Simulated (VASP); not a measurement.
# A VASP study of EuCd2Sb2 (r2SCAN + rVV10 + U): structure first, properties next, part 4 of 12

Aim: relax EuCd2Sb2 with r2SCAN + rVV10 + U, compute its properties on that cell and hold them against experiment. The start is a computed cell from the Materials Project.

VASP 6.6.1, plane waves and PAW; the level of theory is named at each step.

Still holding for the runs below: The cell holds one magnetic atom, so no antiferromagnetic order fits into it. Experiment finds antiferromagnetic order in this phase (below 7.4 K, arxiv:1806.00559), so this ferromagnetic run describes another state.

So far, gap on the k-mesh (eV): step 2 (full relaxation (r2SCAN + rVV10 + U)) 0.202; step 3 (single point with fields (r2SCAN + rVV10 + U)) 0.202.

### Step 4. Band structure (r2SCAN + rVV10 + U)

This step: r2SCAN with rVV10, DFT+U (Eu f 6 eV), spin-polarised from a ferromagnetic start; plane waves and PAW (Eu, Cd, Sb) (VASP 6.6.1).

Levels along the symmetry lines show where the bands peak and cross; KPOINTS_OPT computes them in the converged potential.

INCAR

```
SYSTEM = EuCd2Sb2
PREC = Accurate
ENCUT = 450
EDIFF = 1E-06
NELM = 150
ISMEAR = 1
SIGMA = 0.2
LREAL = .FALSE.
ALGO = Normal
METAGGA = R2SCAN
LUSE_VDW = .TRUE.
IVDW_NL = 2
BPARAM = 11.95
CPARAM = 0.0093
LASPH = .TRUE.
NBANDS = 43
ISPIN = 2
MAGMOM = 6.668 -0.009 -0.009 -0.026 -0.026
LDAU = .TRUE.
LDAUTYPE = 2
LDAUL = 3 -1 -1
LDAUU = 6 0 0
LDAUJ = 0 0 0
LDAUPRINT = 1
LMAXMIX = 6
AMIX = 0.2
BMIX = 1E-04
AMIX_MAG = 0.8
BMIX_MAG = 1E-04
LORBIT = 11
LWAVE = .FALSE.
LCHARG = .FALSE.
KPAR = 4
```

POSCAR

```
EuCd2Sb2
1.0
    4.7192147267      0.0000000000      0.0000000000
   -2.3596073633      4.0869598392      0.0000000000
    0.0000000000      0.0000000000      7.7228826257
Eu Cd Sb
1 2 2
Direct
    0.0000000000      0.0000000000      0.0000000000
    0.6666666700      0.3333333300      0.3670511780
    0.3333333300      0.6666666700      0.6329488220
    0.6666666700      0.3333333300      0.7531574758
    0.3333333300      0.6666666700      0.2468425242
```

KPOINTS

```
Automatic mesh
0
Gamma
6 6 3
0 0 0
```

KPOINTS_OPT

```
Line mode
16
Line-mode
Reciprocal
  0.00000000   0.00000000   0.00000000 GAMMA
  0.50000000   0.00000000   0.00000000 M

  0.50000000   0.00000000   0.00000000 M
  0.33333333   0.33333333   0.00000000 K

  0.33333333   0.33333333   0.00000000 K
  0.00000000   0.00000000   0.00000000 GAMMA

  0.00000000   0.00000000   0.00000000 GAMMA
  0.00000000   0.00000000   0.50000000 A

  0.00000000   0.00000000   0.50000000 A
  0.50000000   0.00000000   0.50000000 L

  0.50000000   0.00000000   0.50000000 L
  0.33333333   0.33333333   0.50000000 H

  0.33333333   0.33333333   0.50000000 H
  0.00000000   0.00000000   0.50000000 A

  0.50000000   0.00000000   0.50000000 L
  0.50000000   0.00000000   0.00000000 M

  0.33333333   0.33333333   0.00000000 K
  0.33333333   0.33333333   0.50000000 H
```

Potentials, in the order of the species: Eu, Cd and Sb (PBE family, release 64).

Command:

```console
> mpirun -np 4 vasp_std
```

The log of the run:

```text
[banner, memory and clock lines left out]
running    4 mpi-ranks, on    1 nodes
 distrk:  each k-point on    1 cores,    4 groups
 distr:  one band on    1 cores,    1 groups

 POSCAR found type information on POSCAR EuCdSb
 POSCAR found :  3 types and       5 ions
 [... a notice as in an earlier step ...]

 [... a notice as in an earlier step ...]

 LDA part: xc-table for (None), standard interpolation
 POSCAR, INCAR and KPOINTS ok, starting setup
 FFT: planning ... GRIDC
 FFT: planning ... GRID_SOFT
 FFT: planning ... GRID
 WAVECAR not read
 entering main loop
       N       E                     dE             d eps       ncg     rms          rms(c)
Total rVV10 correction in eV:      1.6062076    65.9557333
Total rVV10 correction in eV:      1.6062076    65.9557333
Total rVV10 correction in eV:      1.6062076    65.9557333
Total rVV10 correction in eV:      1.6062076    65.9557333
DAV:   1     0.236056459533E+03    0.23606E+03   -0.19080E+04  4396   0.326E+03
DAV:   2    -0.928765943873E+02   -0.32893E+03   -0.29679E+03  4293   0.478E+02
DAV:   3    -0.133221090072E+03   -0.40344E+02   -0.39564E+02  4167   0.117E+02
DAV:   4    -0.137999911480E+03   -0.47788E+01   -0.47414E+01  5685   0.285E+01
DAV:   5    -0.138356197904E+03   -0.35629E+00   -0.35574E+00  5200   0.946E+00    0.671E+01
Total rVV10 correction in eV:      1.6070250    65.9557328
Total rVV10 correction in eV:      1.6070250    65.9557328
Total rVV10 correction in eV:      1.6070250    65.9557328
Total rVV10 correction in eV:      1.6070250    65.9557328
DAV:   6    -0.132014182877E+03    0.63420E+01   -0.11802E+01  4277   0.488E+01    0.380E+01
Total rVV10 correction in eV:      1.6142058    65.9557328
Total rVV10 correction in eV:      1.6142058    65.9557328
Total rVV10 correction in eV:      1.6142058    65.9557328
Total rVV10 correction in eV:      1.6142058    65.9557328
DAV:   7    -0.132231678323E+03   -0.21750E+00   -0.16566E+00  4816   0.105E+01    0.221E+01
Total rVV10 correction in eV:      1.6244537    65.9557328
Total rVV10 correction in eV:      1.6244537    65.9557328
Total rVV10 correction in eV:      1.6244537    65.9557328
Total rVV10 correction in eV:      1.6244537    65.9557328
DAV:   8    -0.132208385826E+03    0.23292E-01   -0.50441E-01  5125   0.113E+01    0.125E+01
Total rVV10 correction in eV:      1.6365998    65.9557328
Total rVV10 correction in eV:      1.6365998    65.9557328
Total rVV10 correction in eV:      1.6365998    65.9557328
Total rVV10 correction in eV:      1.6365998    65.9557328
DAV:   9    -0.132176171303E+03    0.32215E-01   -0.41311E-01  4780   0.116E+01    0.834E+00
Total rVV10 correction in eV:      1.6432624    65.9557328
Total rVV10 correction in eV:      1.6432624    65.9557328
Total rVV10 correction in eV:      1.6432624    65.9557328
Total rVV10 correction in eV:      1.6432624    65.9557328
DAV:  10    -0.132194192246E+03   -0.18021E-01   -0.92715E-02  5064   0.199E+00    0.485E+00
Total rVV10 correction in eV:      1.6437257    65.9557328
Total rVV10 correction in eV:      1.6437257    65.9557328
Total rVV10 correction in eV:      1.6437257    65.9557328
Total rVV10 correction in eV:      1.6437257    65.9557328
DAV:  11    -0.132193095008E+03    0.10972E-02   -0.22694E-02  4786   0.302E+00    0.197E+00
Total rVV10 correction in eV:      1.6445071    65.9557328
Total rVV10 correction in eV:      1.6445071    65.9557328
Total rVV10 correction in eV:      1.6445071    65.9557328
Total rVV10 correction in eV:      1.6445071    65.9557328
DAV:  12    -0.132194781647E+03   -0.16866E-02   -0.47664E-03  5528   0.879E-01    0.926E-01
Total rVV10 correction in eV:      1.6446527    65.9557328
Total rVV10 correction in eV:      1.6446527    65.9557328
Total rVV10 correction in eV:      1.6446527    65.9557328
Total rVV10 correction in eV:      1.6446527    65.9557328
DAV:  13    -0.132195005421E+03   -0.22377E-03   -0.69699E-04  4800   0.197E-01    0.699E-01
Total rVV10 correction in eV:      1.6444273    65.9557328
Total rVV10 correction in eV:      1.6444273    65.9557328
Total rVV10 correction in eV:      1.6444273    65.9557328
Total rVV10 correction in eV:      1.6444273    65.9557328
DAV:  14    -0.132194898028E+03    0.10739E-03   -0.33617E-04  4816   0.202E-01    0.267E-01
Total rVV10 correction in eV:      1.6439557    65.9557328
Total rVV10 correction in eV:      1.6439557    65.9557328
Total rVV10 correction in eV:      1.6439557    65.9557328
Total rVV10 correction in eV:      1.6439557    65.9557328
DAV:  15    -0.132194866959E+03    0.31069E-04   -0.24980E-04  4456   0.136E-01    0.134E-01
Total rVV10 correction in eV:      1.6439502    65.9557328
Total rVV10 correction in eV:      1.6439502    65.9557328
Total rVV10 correction in eV:      1.6439502    65.9557328
Total rVV10 correction in eV:      1.6439502    65.9557328
DAV:  16    -0.132194867206E+03   -0.24736E-06   -0.25089E-05  5208   0.439E-02    0.682E-02
Total rVV10 correction in eV:      1.6440309    65.9557328
Total rVV10 correction in eV:      1.6440309    65.9557328
Total rVV10 correction in eV:      1.6440309    65.9557328
Total rVV10 correction in eV:      1.6440309    65.9557328
DAV:  17    -0.132194864616E+03    0.25906E-05   -0.11976E-05  4722   0.545E-02    0.319E-02
Total rVV10 correction in eV:      1.6440590    65.9557328
Total rVV10 correction in eV:      1.6440590    65.9557328
Total rVV10 correction in eV:      1.6440590    65.9557328
Total rVV10 correction in eV:      1.6440590    65.9557328
DAV:  18    -0.132194864954E+03   -0.33782E-06   -0.69416E-06  4847   0.379E-02
Total rVV10 correction in eV:      1.6440372    65.9557328
Total rVV10 correction in eV:      1.6440372    65.9557328
Total rVV10 correction in eV:      1.6440372    65.9557328
Total rVV10 correction in eV:      1.6440372    65.9557328
Total rVV10 correction in eV:      1.6440479    65.9557328
Total rVV10 correction in eV:      1.6440479    65.9557328
Total rVV10 correction in eV:      1.6440479    65.9557328
Total rVV10 correction in eV:      1.6440479    65.9557328
   1 F= -.13219486E+03 E0= -.13219501E+03  d E =0.423941E-03  mag=     6.9968
 Start KPOINTS_OPT (optional k-point list driver)
k-point batch [1-17\144]
       N       E                     dE             ncg
DAV:   1     0.205457243224E+04   -0.87850E+04     4361
DAV:   2    -0.358687632799E+04   -0.56414E+04     4232
DAV:   3    -0.421875164971E+04   -0.63188E+03     4328
DAV:   4    -0.427503611328E+04   -0.56284E+02     5452
DAV:   5    -0.427914433935E+04   -0.41082E+01     5224
DAV:   6    -0.427976955404E+04   -0.62521E+00     5376
DAV:   7    -0.427982080559E+04   -0.51252E-01     4856
DAV:   8    -0.427983534463E+04   -0.14539E-01     4840
DAV:   9    -0.427983913726E+04   -0.37926E-02     4216
DAV:  10    -0.427983995340E+04   -0.81614E-03     3696
DAV:  11    -0.427984017260E+04   -0.21921E-03     3272
DAV:  12    -0.427984024717E+04   -0.74563E-04     3016
DAV:  13    -0.427984027056E+04   -0.23397E-04     2560
DAV:  14    -0.427984027858E+04   -0.80187E-05     2392
DAV:  15    -0.427984028124E+04   -0.26559E-05     2214
DAV:  16    -0.427984028196E+04   -0.72029E-06     2131
[...]
k-point batch [137-144\144]
       N       E                     dE             ncg
DAV:   1     0.127293093308E+05   -0.98884E+04     2066
DAV:   2     0.100878537214E+05   -0.26415E+04     2004
DAV:   3     0.980640425457E+04   -0.28145E+03     2087
DAV:   4     0.978668773130E+04   -0.19717E+02     2645
DAV:   5     0.978519372336E+04   -0.14940E+01     2538
DAV:   6     0.978502104816E+04   -0.17268E+00     2512
DAV:   7     0.978500066015E+04   -0.20388E-01     2280
DAV:   8     0.978499538228E+04   -0.52779E-02     2224
DAV:   9     0.978499419506E+04   -0.11872E-02     1960
DAV:  10     0.978499390962E+04   -0.28544E-03     1712
DAV:  11     0.978499383710E+04   -0.72517E-04     1632
DAV:  12     0.978499381653E+04   -0.20574E-04     1472
DAV:  13     0.978499380948E+04   -0.70486E-05     1176
DAV:  14     0.978499380749E+04   -0.19870E-05     1120
DAV:  15     0.978499380697E+04   -0.51793E-06      984
```

Wall time 13 min (4 MPI ranks of Intel Xeon 6975P-C (Granite Rapids), shared host); peak memory 2.7 GiB; 50 min of CPU time.

From OUTCAR (step 4):

```text
The static configuration has the point symmetry D_3d.

 Found     17 irreducible k-points:

   k-points           NKPTS =     17   k-points in BZ     NKDIM =     17   number of bands    NBANDS=     43

   NELECT =      51.0000    total number of electrons

atom =   1  type =  1  l = 3

 onsite density matrix

spin component  1

  0.9783  0.0000 -0.0000 -0.0011 -0.0000  0.0000 -0.0000
  0.0000  0.9784 -0.0000 -0.0000  0.0012 -0.0000 -0.0000
 -0.0000 -0.0000  0.9787 -0.0000  0.0000  0.0012  0.0000
 -0.0011 -0.0000 -0.0000  0.9797 -0.0000 -0.0000 -0.0000
 -0.0000  0.0012  0.0000 -0.0000  0.9787  0.0000 -0.0000
  0.0000 -0.0000  0.0012 -0.0000  0.0000  0.9784  0.0000
 -0.0000 -0.0000  0.0000 -0.0000 -0.0000  0.0000  0.9800

spin component  2

  0.0008 -0.0000 -0.0000  0.0007 -0.0000 -0.0000  0.0000
 -0.0000  0.0013  0.0000 -0.0000 -0.0002  0.0000  0.0000
 -0.0000  0.0000  0.0006 -0.0000  0.0000 -0.0002  0.0000
  0.0007 -0.0000 -0.0000  0.0006 -0.0000 -0.0000  0.0000
 -0.0000 -0.0002  0.0000 -0.0000  0.0006 -0.0000 -0.0000
 -0.0000  0.0000 -0.0002 -0.0000 -0.0000  0.0013 -0.0000
  0.0000  0.0000  0.0000  0.0000 -0.0000 -0.0000  0.0004

 occupancies and eigenvectors

  o =  0.0001  v =  0.0000  0.0000  0.0000  0.0000  0.0000  0.0000  0.0000 -0.6573  0.0000 -0.0000  0.7536 -0.0000  0.0000 -0.0000      0.0000  0.0000  0.0000  0.0000  0.0000  0.0000  0.0000  0.0000  0.0000  0.0000  0.0000  0.0000  0.0000  0.0000
  o =  0.0004  v =  0.0000  0.0000  0.0000  0.0000  0.0000  0.0000  0.0000  0.0000 -0.0000  0.0000 -0.0000 -0.0000  0.0000 -1.0000      0.0000  0.0000  0.0000  0.0000  0.0000  0.0000  0.0000  0.0000  0.0000  0.0000  0.0000  0.0000  0.0000  0.0000
  o =  0.0005  v =  0.0000  0.0000  0.0000  0.0000  0.0000  0.0000  0.0000  0.0000 -0.1136  0.8642  0.0000 -0.4352  0.2256  0.0000      0.0000  0.0000  0.0000  0.0000  0.0000  0.0000  0.0000  0.0000  0.0000  0.0000  0.0000  0.0000  0.0000  0.0000
  o =  0.0005  v =  0.0000  0.0000  0.0000  0.0000  0.0000  0.0000  0.0000 -0.0000 -0.2256 -0.4352 -0.0000 -0.8642 -0.1136  0.0000      0.0000  0.0000  0.0000  0.0000  0.0000  0.0000  0.0000  0.0000  0.0000  0.0000  0.0000  0.0000  0.0000  0.0000
  o =  0.0014  v =  0.0000  0.0000  0.0000  0.0000  0.0000  0.0000  0.0000  0.7536  0.0000 -0.0000  0.6573 -0.0000  0.0000  0.0000      0.0000  0.0000  0.0000  0.0000  0.0000  0.0000  0.0000  0.0000  0.0000  0.0000  0.0000  0.0000  0.0000  0.0000
  o =  0.0014  v =  0.0000  0.0000  0.0000  0.0000  0.0000  0.0000  0.0000 -0.0000 -0.3500 -0.2355 -0.0000  0.0914  0.9021 -0.0000      0.0000  0.0000  0.0000  0.0000  0.0000  0.0000  0.0000  0.0000  0.0000  0.0000  0.0000  0.0000  0.0000  0.0000
  o =  0.0014  v =  0.0000  0.0000  0.0000  0.0000  0.0000  0.0000  0.0000 -0.0000  0.9021 -0.0914 -0.0000 -0.2355  0.3500  0.0000      0.0000  0.0000  0.0000  0.0000  0.0000  0.0000  0.0000  0.0000  0.0000  0.0000  0.0000  0.0000  0.0000  0.0000
  o =  0.9773  v =  0.0000  0.3368  0.6010 -0.0000 -0.3087 -0.6558 -0.0000  0.0000  0.0000  0.0000  0.0000  0.0000  0.0000  0.0000      0.0000  0.0000  0.0000  0.0000  0.0000  0.0000  0.0000  0.0000  0.0000  0.0000  0.0000  0.0000  0.0000  0.0000
  o =  0.9773  v =  0.0000 -0.6558  0.3087 -0.0000  0.6010 -0.3368  0.0000  0.0000  0.0000  0.0000  0.0000  0.0000  0.0000  0.0000      0.0000  0.0000  0.0000  0.0000  0.0000  0.0000  0.0000  0.0000  0.0000  0.0000  0.0000  0.0000  0.0000  0.0000
  o =  0.9777  v = -0.8821 -0.0000 -0.0000 -0.4711 -0.0000 -0.0000 -0.0000  0.0000  0.0000  0.0000  0.0000  0.0000  0.0000  0.0000      0.0000  0.0000  0.0000  0.0000  0.0000  0.0000  0.0000  0.0000  0.0000  0.0000  0.0000  0.0000  0.0000  0.0000
  o =  0.9798  v =  0.0000  0.3087 -0.6558 -0.0000  0.3368 -0.6010  0.0000  0.0000  0.0000  0.0000  0.0000  0.0000  0.0000  0.0000      0.0000  0.0000  0.0000  0.0000  0.0000  0.0000  0.0000  0.0000  0.0000  0.0000  0.0000  0.0000  0.0000  0.0000
  o =  0.9798  v =  0.0000 -0.6010 -0.3368 -0.0000 -0.6558 -0.3087 -0.0000  0.0000  0.0000  0.0000  0.0000  0.0000  0.0000  0.0000      0.0000  0.0000  0.0000  0.0000  0.0000  0.0000  0.0000  0.0000  0.0000  0.0000  0.0000  0.0000  0.0000  0.0000
  o =  0.9800  v = -0.0000 -0.0000  0.0000  0.0000 -0.0000  0.0000  1.0000  0.0000  0.0000  0.0000  0.0000  0.0000  0.0000  0.0000      0.0000  0.0000  0.0000  0.0000  0.0000  0.0000  0.0000  0.0000  0.0000  0.0000  0.0000  0.0000  0.0000  0.0000
  o =  0.9803  v = -0.4711 -0.0000 -0.0000  0.8821 -0.0000 -0.0000 -0.0000  0.0000  0.0000  0.0000  0.0000  0.0000  0.0000  0.0000      0.0000  0.0000  0.0000  0.0000  0.0000  0.0000  0.0000  0.0000  0.0000  0.0000  0.0000  0.0000  0.0000  0.0000

 E-fermi :   4.1003

 spin component 1
 k-point     1 :       0.0000    0.0000    0.0000
  band No.  band energies     occupation
    ...
     25       2.3525      1.00000
     26       2.3525      1.00000
     27       3.9243      1.00780
     28       4.0038      0.86040
     29       4.0038      0.86040
     30       4.2993     -0.02460
     31       4.8938     -0.00000
     32       5.6924     -0.00000
     33       5.9740     -0.00000
     34       5.9740     -0.00000
    ...

 k-point     2 :       0.1667    0.0000    0.0000
  band No.  band energies     occupation
    ...
     25       2.2406      1.00000
     26       2.3725      1.00000
     27       2.5490      1.00000
     28       3.4053      1.00001
     29       3.4896      1.00007
     30       5.0493     -0.00000
     31       5.4314     -0.00000
     32       6.1064     -0.00000
     33       6.7234     -0.00000
     34       6.7457     -0.00000
    ...

 k-point     3 :       0.3333    0.0000    0.0000
  band No.  band energies     occupation
    ...
     25       2.2406      1.00000
     26       2.2602      1.00000
     27       2.3616      1.00000
     28       2.5456      1.00000
     29       2.6894      1.00000
     30       4.6498     -0.00036
     31       6.0142     -0.00000
     32       6.6614     -0.00000
     33       7.1041     -0.00000
     34       7.2573     -0.00000
    ...

 k-point     4 :       0.5000   -0.0000    0.0000
  band No.  band energies     occupation
    ...
     25       2.2369      1.00000
     26       2.2459      1.00000
     27       2.2883      1.00000
     28       2.3219      1.00000
     29       2.4025      1.00000
     30       4.3532     -0.03523
     31       6.2552     -0.00000
     32       6.3522     -0.00000
     33       7.8087     -0.00000
     34       7.8341     -0.00000
    ...

  Total       -0.0522632     -0.0522632     -0.0375523     -0.0000000      0.0000000      0.0000000
  in kB       -0.5621560     -0.5621560     -0.4039221     -0.0000000      0.0000000      0.0000000
  external PRESSURE =      -0.5094114 kB  Pullay stress =       0.0000000 kB

 POSITION                                       TOTAL-FORCE (eV/Angst)
 -----------------------------------------------------------------------------------
      0.00000      0.00000      0.00000         0.000000      0.000000      0.000000
      2.35961      1.36232      2.83469         0.000000     -0.000000      0.003203
     -0.00000      2.72464      4.88819        -0.000000      0.000000     -0.003203
      2.35961      1.36232      5.81655         0.000000     -0.000000      0.006319
     -0.00000      2.72464      1.90634         0.000000      0.000000     -0.006319
 -----------------------------------------------------------------------------------
    total drift:                                0.000000      0.000000      0.000000

  FREE ENERGIE OF THE ION-ELECTRON SYSTEM (eV)
  ---------------------------------------------------
  free  energy   TOTEN  =      -132.1948649536 eV

  energy  without entropy=     -132.1952888945  energy(sigma->0) =     -132.19500627

[... 9 parts as in an earlier step ...]

[... 9 further parts left out ...]
```

Spin-orbit coupling is off here; with elements this heavy it splits and shifts levels by tenths of an eV or more.

This step gave:

```
bands                             : 43
pressure                          : -0.05094 GPa
least gap on mesh and path        : 0.1997 eV
least direct gap on mesh and path : 0.2719 eV
conduction bottom at k            : 0, 0, 0.2333
least direct gap at k             : 0, 0, 0.06667
```

Spin up. Electronic bands along the path, in eV, zero at the valence-band top; v1 is the highest filled band, c1 the lowest empty one:

```tsv
point	v4	v3	v2	v1	c1	c2	c3	c4
Γ	-1.65	-0.08	0.00	0.00	0.30	0.89	1.69	1.97
M	-1.76	-1.72	-1.68	-1.60	0.35	2.25	2.35	3.81
K	-1.77	-1.74	-1.74	-1.71	1.98	2.33	2.33	3.30
Γ	-1.65	-0.08	0.00	0.00	0.30	0.89	1.69	1.97
A	-1.25	-1.25	-0.68	-0.68	0.21	1.55	2.00	2.00
L	-1.77	-1.75	-1.09	-1.00	0.77	1.35	1.43	2.04
H	-1.75	-1.74	-1.61	-1.61	1.54	1.54	2.87	3.59
A	-1.25	-1.25	-0.68	-0.68	0.21	1.55	2.00	2.00
jump to L	-1.77	-1.75	-1.09	-1.00	0.77	1.35	1.43	2.04
M	-1.76	-1.72	-1.68	-1.60	0.35	2.25	2.35	3.81
jump to K	-1.77	-1.74	-1.74	-1.71	1.98	2.33	2.33	3.30
H	-1.75	-1.74	-1.61	-1.61	1.54	1.54	2.87	3.59
```

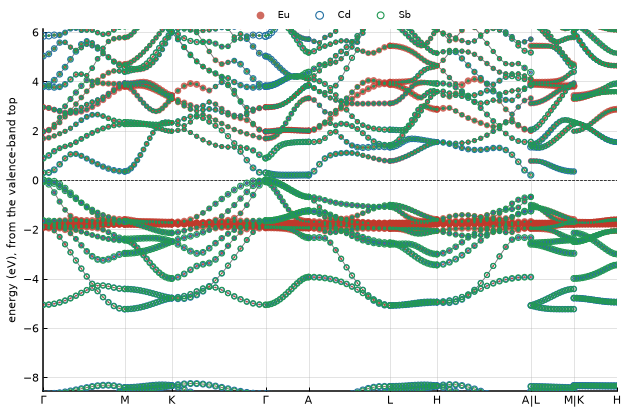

Electronic bands along the path; dots are coloured as in the legend, and their area grows with the weight.

Spin down. Electronic bands along the path, in eV, zero at the valence-band top; v1 is the highest filled band, c1 the lowest empty one:

```tsv
point	v4	v3	v2	v1	c1	c2	c3	c4
Γ	-1.55	-0.36	-0.17	-0.17	0.32	1.02	2.15	2.48
M	-2.84	-2.29	-2.27	-1.57	0.59	2.48	2.61	4.42
K	-3.90	-2.36	-2.36	-2.01	2.31	2.68	2.68	3.87
Γ	-1.55	-0.36	-0.17	-0.17	0.32	1.02	2.15	2.48
A	-1.09	-1.09	-0.91	-0.91	0.25	1.56	2.53	2.53
L	-2.52	-2.50	-1.25	-1.17	1.15	1.37	1.74	2.16
H	-3.39	-2.82	-1.83	-1.83	1.81	1.81	3.56	3.94
A	-1.09	-1.09	-0.91	-0.91	0.25	1.56	2.53	2.53
jump to L	-2.52	-2.50	-1.25	-1.17	1.15	1.37	1.74	2.16
M	-2.84	-2.29	-2.27	-1.57	0.59	2.48	2.61	4.42
jump to K	-3.90	-2.36	-2.36	-2.01	2.31	2.68	2.68	3.87
H	-3.39	-2.82	-1.83	-1.83	1.81	1.81	3.56	3.94
```

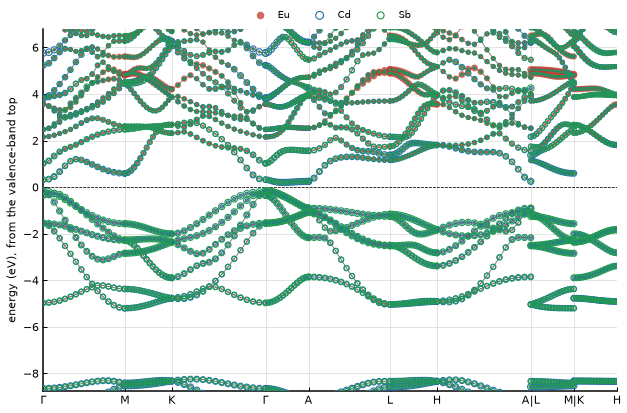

Electronic bands along the path; dots are coloured as in the legend, and their area grows with the weight.

The path finds the gap of the mesh within 0.02 eV, so the mesh comes close to both band edges.

(Part 4 of 12 ends here.)

[Lines on the potential files, build, host, timing and source positions are cut from VASP's logs without a mark.]

[Logs are printed without paths, hosts, clocks, repeated set-up lines and the standing remarks that a program may print on its own settings, such as how far it seeks lower states.]

[Hosts, paths, dates, database ids (printed as entryN), source tags and the programs' standing remarks are cut or masked in the printed files.]

[A measured line is paired with the nearest computed mode of its activity, which favours agreement.]

[In band tables of VASP the shares of atoms and orbitals are scaled to a sum of 1 inside the atoms' spheres.]
